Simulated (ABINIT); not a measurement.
# Run report: BaTiO$_{3}$, band-structure run (part 1 of 3)

The run: band-structure run of BaTiO$_{3}$ (R3m, 5 atoms in the cell). Method and program: Kohn-Sham DFT of a periodic cell, r2SCAN, JTH PAW PBE v2.0, no spin polarisation (ABINIT 10.8.3).

The structure derives from an entry of the Crystallography Open Database.

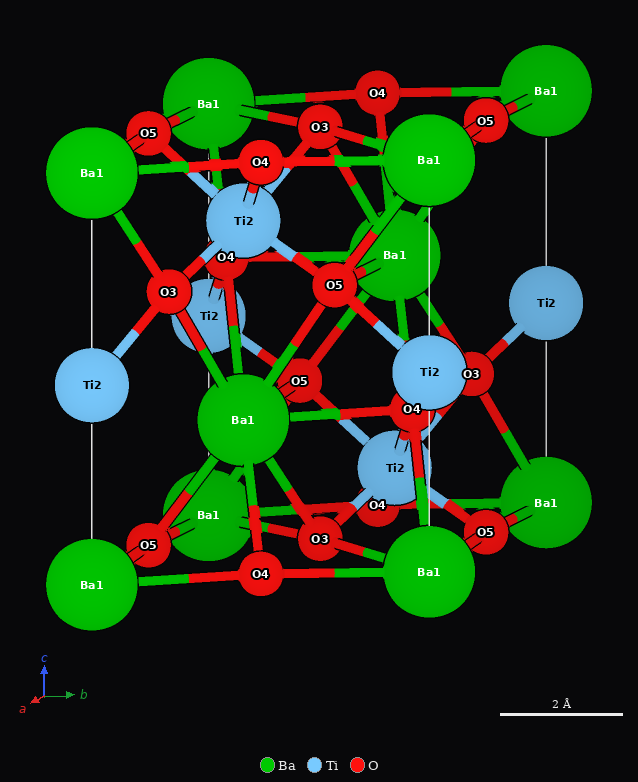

**Figure 1.** The structure (ball-and-stick view of the cell 3 times as large as that of the calculation, set on its symmetry axes, seen slightly off an axis; atoms are numbered from 1 in the order of the input).

## The input
```
# Datasets: ground state, then fixed potential
ndtset 2

# Pseudopotentials
pp_dirpath "./"
pseudos "Ba.GGA_PBE-JTH.xml, Ti.GGA_PBE-JTH.xml, O.GGA_PBE-JTH.xml"

# Structure
acell 3*1.0
rprim
     5.3429485438     3.0847527799     4.3811287513
    -5.3429485438     3.0847527799     4.3811287513
     0.0000000000    -6.1695055600     4.3811287513
ntypat 3
znucl 56 22 8
natom 5
typat 1 2 3 3 3
xcart
     0.0000000000     0.0000000000     0.0000000000
     0.0000000000    -0.0000000001     6.3679706400
     2.6239220299    -1.5149220903     4.5331539189
    -2.6239220299    -1.5149220903     4.5331539189
     0.0000000000     3.0298441804     4.5331539189

# Plane-wave basis
ecut 28.0
pawecutdg 50.0

# Exchange and correlation
ixc -497498
usekden 1
pawxcdev 0

# Bands and occupations
occopt 3
tsmear 0.00183747

# SCF cycle
nstep 100

# Output
iomode 3
prtwf 0
prteig 0
prtebands 0
enunit 1
prtden1 1
prtkden1 1

# Dataset 1
kptopt1 1
ngkpt1 6 6 6
nshiftk1 1
shiftk1 0.0 0.0 0.0
nband1 24
tolvrs1 1.0e-7

# Dataset 2: bands along G-L-B1
iscf2 -2
getden2 1
getkden2 1
nband2 30
nbdbuf2 4
tolwfr2 1.0e-11
kptopt2 -2
ndivsm2 8
prteig2 1
prtvol2 -3
kptbounds2
     0.0000000000     0.0000000000     0.0000000000
     0.5000000000     0.0000000000     0.0000000000
     0.5000000000     0.4971712123    -0.4971712123
```

Machine: 1 thread of Intel Xeon (Granite Rapids), 64 GiB of memory available, shared host.

Launch command:
```bash
abinit run.abi > log 2>&1
```

## What the program printed
```
.Version 10.8.3 of ABINIT
 DATASET    1 : space group R3 m (#160); Bravais hR (rhombohedral)
================================================================================
 Values of the parameters that define the memory need for DATASET  1.
     intxc =       0    ionmov =       0      iscf =      17    lmnmax =      18
     lnmax =       6     mgfft =      40  mpssoang =       3    mqgrid =    3001
     natom =       5  nloc_mem =       2    nspden =       1   nspinor =       1
    nsppol =       1      nsym =       6    n1xccc =       1    ntypat =       3
    occopt =       3   xclevel =       2
       mpw =        3083          nfft =       64000          nkpt =          32
 PAW method is used; the additional fine FFT grid is defined by:
   mgfftf=        50    nfftf =    125000
================================================================================
================================================================================

 DATASET    2 : space group R3 m (#160); Bravais hR (rhombohedral)
================================================================================
 Values of the parameters that define the memory need for DATASET  2.
     intxc =       0    ionmov =       0      iscf =      -2    lmnmax =      18
     lnmax =       6     mgfft =      40  mpssoang =       3    mqgrid =    3001
     natom =       5  nloc_mem =       2    nspden =       1   nspinor =       1
    nsppol =       1      nsym =       6    n1xccc =       1    ntypat =       3
    occopt =       3   xclevel =       2
       mpw =        3112          nfft =       64000          nkpt =          20
 PAW method is used; the additional fine FFT grid is defined by:
   mgfftf=        50    nfftf =    125000
================================================================================
================================================================================

--------------------------------------------------------------------------------
------------- Echo of variables that govern the present computation ------------
--------------------------------------------------------------------------------
 -outvars: echo values of preprocessed input variables --------
            acell      1.0000000000E+00  1.0000000000E+00  1.0000000000E+00 Bohr
              amu      1.37327000E+02  4.78800000E+01  1.59994000E+01
             ecut      2.80000000E+01 Hartree
           enunit           1
           getden1          0
           getden2          1
          getkden1          0
          getkden2          1
             iscf1         17
             iscf2         -2
              ixc     -497498
           jdtset        1    2
           kptopt1          1
           kptopt2         -2
         kptrlatt        6    0    0      0    6    0      0    0    6
          kptrlen1     4.54010481E+01
          kptrlen2     3.00000000E+01
            natom           5
            nband1         24
            nband2         30
           nbdbuf1          0
           nbdbuf2          4
           ndtset           2
           ndivsm1          0
           ndivsm2          8
            ngfft          40      40      40
          ngfftdg          50      50      50
             nkpt1         32
             nkpt2         20
            nstep         100
             nsym           6
           ntypat           3
           occopt           3
        pawecutdg      5.00000000E+01 Hartree
         pawxcdev           0
        prtebands           0
           prteig1          0
           prteig2          1
          prtkden           1
           prtvol1          0
           prtvol2         -3
            prtwf           0
            rprim      5.3429485438E+00  3.0847527799E+00  4.3811287513E+00
                      -5.3429485438E+00  3.0847527799E+00  4.3811287513E+00
                       0.0000000000E+00 -6.1695055600E+00  4.3811287513E+00
           shiftk1     0.00000000E+00  0.00000000E+00  0.00000000E+00
           shiftk2     5.00000000E-01  5.00000000E-01  5.00000000E-01
          spgroup         160
           tolvrs1     1.00000000E-07
           tolvrs2     0.00000000E+00
           tolwfr1     0.00000000E+00
           tolwfr2     1.00000000E-11
           tsmear      1.83747000E-03 Hartree
            typat      1  2  3  3  3
          usekden           1
           useylm           1
           xangst      0.0000000000E+00  0.0000000000E+00  0.0000000000E+00
                      -2.5932716577E-17 -5.1277330085E-11  3.3697849401E+00
                       1.3885197405E+00 -8.0166224595E-01  2.3988417458E+00
                      -1.3885197405E+00 -8.0166224595E-01  2.3988417458E+00
                      -2.9764253078E-17  1.6033244918E+00  2.3988417458E+00
            xcart      0.0000000000E+00  0.0000000000E+00  0.0000000000E+00
                      -4.9005732032E-17 -9.6900110329E-11  6.3679706400E+00
                       2.6239220299E+00 -1.5149220903E+00  4.5331539189E+00
                      -2.6239220299E+00 -1.5149220903E+00  4.5331539189E+00
                      -5.6246286660E-17  3.0298441804E+00  4.5331539189E+00
             xred      0.0000000000E+00  0.0000000000E+00  0.0000000000E+00
                       4.8450000000E-01  4.8450000000E-01  4.8450000000E-01
                       5.0860000000E-01  1.7499999993E-02  5.0860000000E-01
                       1.7499999993E-02  5.0860000000E-01  5.0860000000E-01
                       5.0860000000E-01  5.0860000000E-01  1.7499999993E-02
            znucl       56.00000   22.00000    8.00000

================================================================================

 chkinp: Checking input parameters for consistency, jdtset=   1.

 chkinp: Checking input parameters for consistency, jdtset=   2.

================================================================================
== DATASET  1 ==================================================================

--- !DatasetInfo
iteration_state: {dtset: 1, }
dimensions: {natom: 5, nkpt: 32, mband: 24, nsppol: 1, nspinor: 1, nspden: 1, mpw: 3083, }
cutoff_energies: {ecut:  28.0, pawecutdg:  50.0, }
electrons: {nelect:   4.00000000E+01, charge:   0.00000000E+00, occopt:   3.00000000E+00, tsmear:   1.83747000E-03, }
meta: {optdriver: 0, ionmov: 0, optcell: 0, iscf: 17, paral_kgb: 0, }
...

 Real(R)+Recip(G) space primitive vectors, cartesian coordinates (Bohr,Bohr^-1):
 R(1)=  5.3429485  3.0847528  4.3811288  G(1)=  0.0935813  0.0540292  0.0760839
 R(2)= -5.3429485  3.0847528  4.3811288  G(2)= -0.0935813  0.0540292  0.0760839
 R(3)=  0.0000000 -6.1695056  4.3811288  G(3)=  0.0000000 -0.1080584  0.0760839
 Unit cell volume ucvol=  4.3325005E+02 bohr^3
 Angles (23,13,12)=  8.98370000E+01  8.98370000E+01  8.98370000E+01 degrees

 Coarse grid specifications (used for wave-functions):

 getcut: wavevector=  0.0000  0.0000  0.0000  ngfft=  40  40  40
         ecut(hartree)=     28.000   => boxcut(ratio)=   2.21924

 getcut : COMMENT -
  Note that boxcut > 2.2 ; recall that boxcut=Gcut(box)/Gcut(sphere) = 2
  is sufficient for exact treatment of convolution.
  Such a large boxcut is a waste : you could raise ecut
  e.g. ecut=   34.475256 Hartrees makes boxcut=2

 Fine grid specifications (used for densities):

 getcut: wavevector=  0.0000  0.0000  0.0000  ngfft=  50  50  50
         ecut(hartree)=     50.000   => boxcut(ratio)=   2.07591

--- Pseudopotential description ------------------------------------------------
- pspini: atom type   1  psp file is ./Ba.GGA_PBE-JTH.xml
 Pseudopotential format is: paw10
 basis_size (lnmax)=  6 (lmn_size= 18), orbitals=   0   0   1   1   2   2
 Spheres core radius: rc_sph= 2.31518568
 Shapefunction is SIN type: shapef(r)=[sin(pi*r/rshp)/(pi*r/rshp)]**2
 Radius for shape functions =  1.90897922
 Compensation charge density is not taken into account in XC energy/potential

- pspini: atom type   2  psp file is ./Ti.GGA_PBE-JTH.xml
 Pseudopotential format is: paw10
 basis_size (lnmax)=  6 (lmn_size= 18), orbitals=   0   0   1   1   2   2
 Spheres core radius: rc_sph= 2.30802695
 Shapefunction is BESSEL type: shapef(r,l)=aa(1,l)*jl(q(1,l)*r)+aa(2,l)*jl(q(2,l)*r)
 Radius for shape functions =  2.01037111
 Compensation charge density is not taken into account in XC energy/potential

- pspini: atom type   3  psp file is ./O.GGA_PBE-JTH.xml
 Pseudopotential format is: paw10
 basis_size (lnmax)=  4 (lmn_size=  8), orbitals=   0   0   1   1
 Spheres core radius: rc_sph= 1.41465230
 Shapefunction is SIN type: shapef(r)=[sin(pi*r/rshp)/(pi*r/rshp)]**2
 Radius for shape functions =  1.20231231
 Compensation charge density is not taken into account in XC energy/potential

   4.03830477E+03                                ecore*ucvol(ha*bohr**3)
--------------------------------------------------------------------------------

================================================================================

--- !BeginCycle
iteration_state: {dtset: 1, }
solver: {iscf: 17, nstep: 100, nline: 4, wfoptalg: 10, }
tolerances: {tolvrs: 1.00E-07, }
...

     iter   Etot(hartree)      deltaE(h)  residm     nres2
 ETOT  1  -102.33946984874    -1.023E+02 4.550E+00 4.630E+01
 ETOT  2  -103.56444226643    -1.225E+00 2.525E-01 8.726E+00
 ETOT  3  -103.56713388641    -2.692E-03 1.774E-01 6.067E+00
 ETOT  4  -103.58533814188    -1.820E-02 3.919E-02 8.257E+00
 ETOT  5  -103.56787870159     1.746E-02 1.840E-02 2.808E-01
 ETOT  6  -103.56840071253    -5.220E-04 1.211E-02 5.015E-02
 ETOT  7  -103.56847914688    -7.843E-05 3.998E-03 4.194E-02
 ETOT  8  -103.56840195235     7.719E-05 5.340E-03 5.386E-04
 ETOT  9  -103.56840695304    -5.001E-06 4.605E-03 5.321E-04
 ETOT 10  -103.56840640405     5.490E-07 7.106E-04 1.211E-04
 ETOT 11  -103.56840632033     8.372E-08 2.787E-03 1.952E-05
 ETOT 12  -103.56840629607     2.426E-08 2.749E-04 1.880E-06
 ETOT 13  -103.56840629759    -1.513E-09 6.345E-04 1.215E-06
 ETOT 14  -103.56840629360     3.985E-09 7.122E-05 3.824E-08

 At SCF step   14       nres2   =  3.82E-08 < tolvrs=  1.00E-07 =>converged.

Result for kinetic energy density :

--------------------------------------------------------------------------------
 Total kinetic energy density [Ha/Bohr^3]
)     Maximum=    2.7085E+00  at reduced coord.    0.0200    0.5000    0.5000
)     Minimum=    4.5639E-03  at reduced coord.    0.5000    0.0000    0.0000
   Integrated=    3.9805E+01
--------------------------------------------------------------------------------

 Cartesian components of stress tensor (hartree/bohr^3)
  sigma(1 1)= -1.14590493E-04  sigma(3 2)=  3.25629763E-13
  sigma(2 2)= -1.14590492E-04  sigma(3 1)=  0.00000000E+00
  sigma(3 3)= -1.11301519E-04  sigma(2 1)=  0.00000000E+00

--- !ResultsGS
iteration_state: {dtset: 1, }
comment   : Summary of ground state results
lattice_vectors:
- [  5.3429485,   3.0847528,   4.3811288, ]
- [ -5.3429485,   3.0847528,   4.3811288, ]
- [  0.0000000,  -6.1695056,   4.3811288, ]
lattice_lengths: [   7.56684,    7.56684,    7.56684, ]
lattice_angles: [ 89.837,  89.837,  89.837, ] # degrees, (23, 13, 12)
lattice_volume:   4.3325005E+02
convergence: {deltae:  3.985E-09, res2:  3.824E-08, residm:  7.122E-05, diffor: null, }
etotal    :  -1.03568406E+02
entropy   :   0.00000000E+00
fermie    :   1.87475009E-01
cartesian_stress_tensor: # hartree/bohr^3
- [ -1.14590493E-04,   0.00000000E+00,   0.00000000E+00, ]
- [  0.00000000E+00,  -1.14590492E-04,   3.25629763E-13, ]
- [  0.00000000E+00,   3.25629763E-13,  -1.11301519E-04, ]
pressure_GPa:   3.3391E+00
xred      :
- [  0.0000E+00,   0.0000E+00,   0.0000E+00, Ba]
- [  4.8450E-01,   4.8450E-01,   4.8450E-01, Ti]
- [  5.0860E-01,   1.7500E-02,   5.0860E-01,  O]
- [  1.7500E-02,   5.0860E-01,   5.0860E-01,  O]
- [  5.0860E-01,   5.0860E-01,   1.7500E-02,  O]
cartesian_forces: # hartree/bohr
- [  2.65084380E-20,  -5.90437840E-20,  -2.50152337E-03, ]
- [  3.85458504E-19,  -1.31812164E-19,   3.05979772E-03, ]
- [  9.92427072E-04,  -5.72978037E-04,  -1.86091450E-04, ]
- [ -9.92427072E-04,  -5.72978037E-04,  -1.86091450E-04, ]
- [ -5.36530215E-20,   1.14595607E-03,  -1.86091450E-04, ]
force_length_stats: {min:   1.16096742E-03, max:   3.05979772E-03, mean:   1.80884467E-03, }
...

 Integrated electronic density in atomic spheres:
 ------------------------------------------------
 Atom  Sphere_radius  Integrated_density
    1        2.31519          6.54252894
    2        2.30803         10.31791022
    3        1.41465          4.59010400
    4        1.41465          4.59010400
    5        1.41465          4.59010400

================================================================================

 ----iterations are completed or convergence reached----

 Mean square residual over all n,k,spin=   12.769E-08; max=  71.221E-06
 reduced coordinates (array xred) for    5 atoms
       0.000000000000      0.000000000000      0.000000000000
       0.484499999999      0.484499999999      0.484499999999
       0.508599999995      0.017499999993      0.508599999995
       0.017499999993      0.508599999995      0.508599999995
       0.508599999995      0.508599999995      0.017499999993
 rms dE/dt=  8.6911E-03; max dE/dt=  1.0538E-02; dE/dt below (all hartree)
    1       0.010538045687      0.010538045687      0.010538045687
    2      -0.013826818008     -0.013826818008     -0.013826818008
    3      -0.003141150841      0.007463822719     -0.003141150841
    4       0.007463822719     -0.003141150841     -0.003141150841
    5      -0.003141150841     -0.003141150841      0.007463822719

 cartesian coordinates (angstrom) at end:
    1      0.00000000000000     0.00000000000000     0.00000000000000
    2     -0.00000000000000    -0.00000000005128     3.36978494010129
    3      1.38851974045309    -0.80166224594594     2.39884174577010
    4     -1.38851974045309    -0.80166224594594     2.39884174577010
    5     -0.00000000000000     1.60332449178238     2.39884174577010

 cartesian forces (hartree/bohr) at end:
    1      0.00000000000000    -0.00000000000000    -0.00250152336669
    2      0.00000000000000    -0.00000000000000     0.00305979771695
    3      0.00099242707216    -0.00057297803727    -0.00018609145010
    4     -0.00099242707216    -0.00057297803727    -0.00018609145010
    5     -0.00000000000000     0.00114595607455    -0.00018609145007
 frms,max,avg= 1.1449459E-03 3.0597977E-03   0.000E+00  0.000E+00  9.620E-05 h/b
```
